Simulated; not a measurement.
# Fermi surface of YSb in space group Fm-3m

Input

```yaml
crystal:
  lattice:
    - [0.0, 3.095, 3.095]
    - [3.095, 0.0, 3.095]
    - [3.095, 3.095, 0.0]
  atoms:
    - { symbol: "Y", position: [0.5, 0.5, 0.5] }
    - { symbol: Sb, position: [0.0, 0.0, 0.0] }
basis:
  ecutwfc: 420
kpoints:
  mp_grid: { grid: [12, 12, 12] }
hamiltonian:
  xc: lda
scf:
  occupations: { method: gaussian, width: 0.05 }
output:
  forces: true
  eigenvalues: true
  eigenstates:
    nscf_kmesh: { grid: [32, 32, 32] }
    top_band: c6
    de_dk: true
    localisation: true
  stress: true
checkpoint:
  write: ck
  compress: false
  write_wavefunctions: false
  write_every: 100000
```

Run with:

```sh
dft run input.yaml --threads 1 --pin off --max-ram 3072MiB --backend cpu --events-out ev --progress --plain --runs-dir out
```

The calculation used an electronic-structure code, DFT LDA, scalar-relativistic, plane waves, PAW; levels and slopes on a dense k mesh at the converged density. No spin polarisation. Mesh 32×32×32, interpolated with the band slopes. Cell and positions as given, without relaxation (residual pressure −4 GPa).

## 1. The sheets

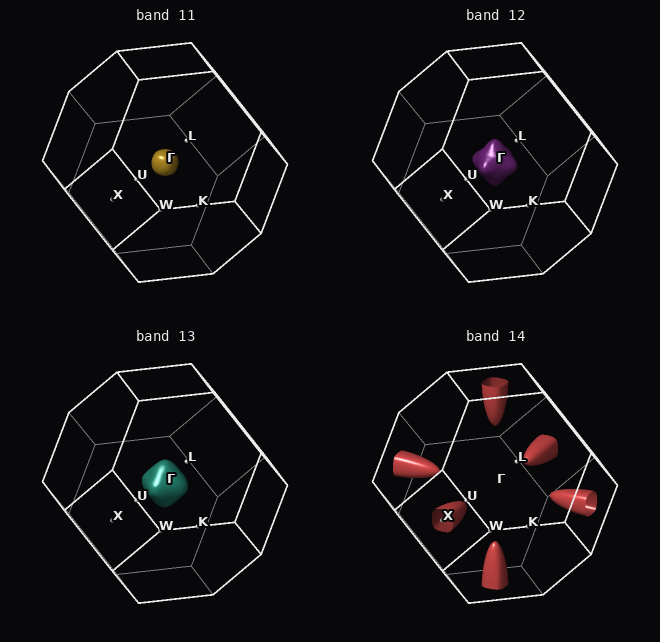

The figure shows the computed Fermi surface of this crystal. Each panel holds one band. The brighter face of a sheet looks towards empty states.

> What does each sheet look like, and where are the electron and hole pockets?

Four bands cross the Fermi level; this is a three-dimensional metal.

Band 11: one hole pocket centred at Γ (0.20 % of the zone).
Band 12: one hole pocket centred at Γ (0.68 % of the zone).
Band 13: one hole pocket centred at Γ (0.87 % of the zone).
Band 14: three electron pockets centred at X (each 0.59 % of the zone).
A pocket cut by a face of the zone is counted once with the part on the opposite face.

> How large are the density of states and the plasma frequency?

The density of states at the Fermi level is 0.29 states/eV per primitive cell. The intraband plasma frequency is 2.5 eV in all directions.

## 2. Cuts and bands

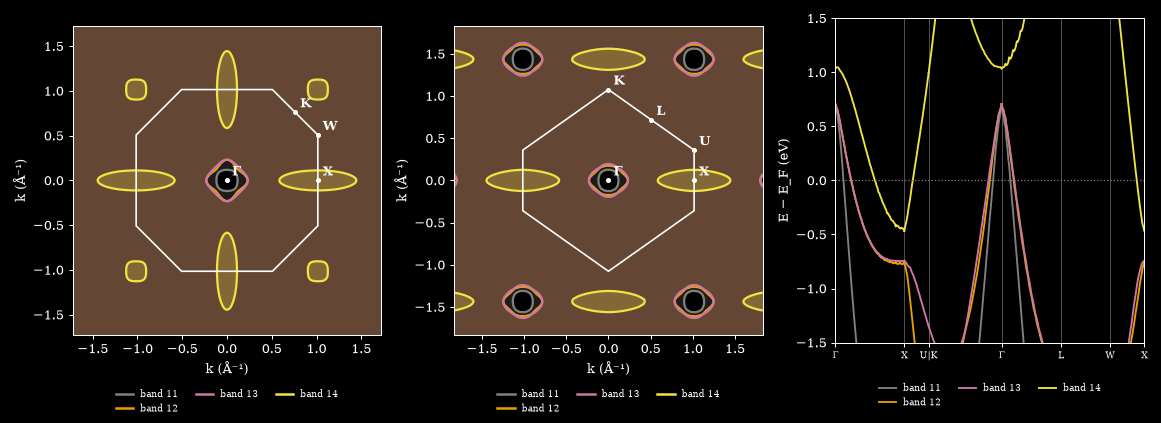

This crystal: cuts through the Fermi surface in the plane through Γ, X and W and the plane through Γ, X and L, filled states shaded, and the bands that cross the Fermi level.

> Give each band's level at the labelled points, in eV from the Fermi level.

```tsv
band	Γ	X	L	W	K	U
band 11	+0.71	below	below	below	below	below
band 12	+0.71	−0.74	below	below	below	below
band 13	+0.71	−0.74	below	below	−1.34	−1.34
band 14	+1.04	−0.47	above	above	+0.99	+0.99
```

Negative values are filled states; "above" and "below" lie outside the plotted window.

## 3. Weight on the atoms

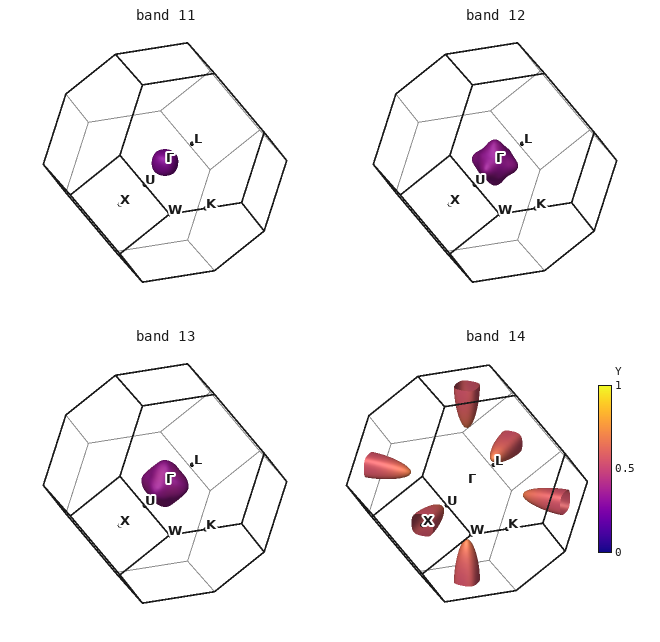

Fermi surface of this crystal, coloured by the weight of the states on Y (Voronoi cells).

> How much Y character do the sheets have, and what else?

Band 11: Sb (69 %) and Y (31 %). Band 12: Sb (65 %) and Y (35 %). Band 13: Sb (63 %) and Y (37 %). Band 14: Y (60 %) and Sb (40 %).

## 4. Nesting

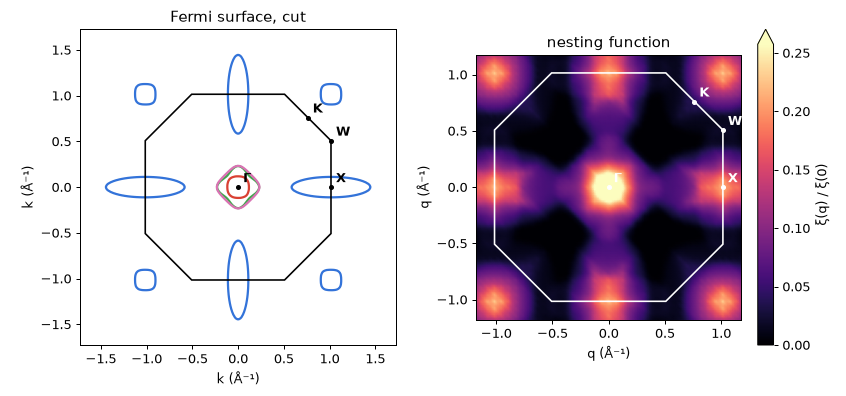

This crystal: a cut of the Fermi surface and the nesting function ξ(q) = Σ δ(ε_k) δ(ε_k+q) over all sheets (each δ a Gaussian as wide as the level changes between mesh points, at least 0.03 eV; heights depend on it), both in the plane through Γ, X and W.

> Where does the nesting function have its highest maximum apart from q = 0?

The highest maximum lies at X, at q = (−0.50, −0.50, 0.00) in units of the primitive reciprocal vectors. It reaches 0.23 of the value at q = 0, against a mean of 0.03. A peak of ξ alone doesn't prove an instability there.

## 5. Speeds

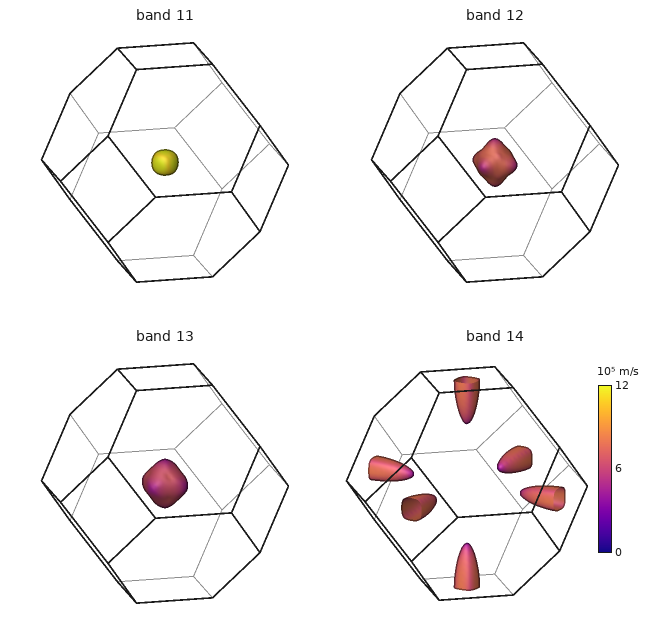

Fermi surface of this crystal, coloured by the Fermi speed.

> How fast are the electrons on each sheet?

Band 11: 11 to 12 × 10⁵ m/s over most of the sheet, 12 × 10⁵ m/s on average over states. Band 12: 5.6 to 7.8 × 10⁵ m/s over most of the sheet, 7.0 × 10⁵ m/s on average over states. Band 13: 4.8 to 6.9 × 10⁵ m/s over most of the sheet, 6.1 × 10⁵ m/s on average over states. Band 14: 4.9 to 8.0 × 10⁵ m/s over most of the sheet, 6.9 × 10⁵ m/s on average over states.

> Which of these bands adds most to the density of states at the Fermi level?

Band 14, with 0.17 of 0.29 states/eV per cell.

Spin-orbit coupling is left out; with Y and Sb it can split, shift or remove sheets. Necks and pockets thinner than about two mesh steps aren't resolved, so separate pockets may in truth be joined.

Time for the whole run: 33 s on 1 thread of Intel(R) Xeon(R) Platinum 8375C CPU @ 2.90GHz (Ice Lake) (shared host), peak memory 0.85 GiB.
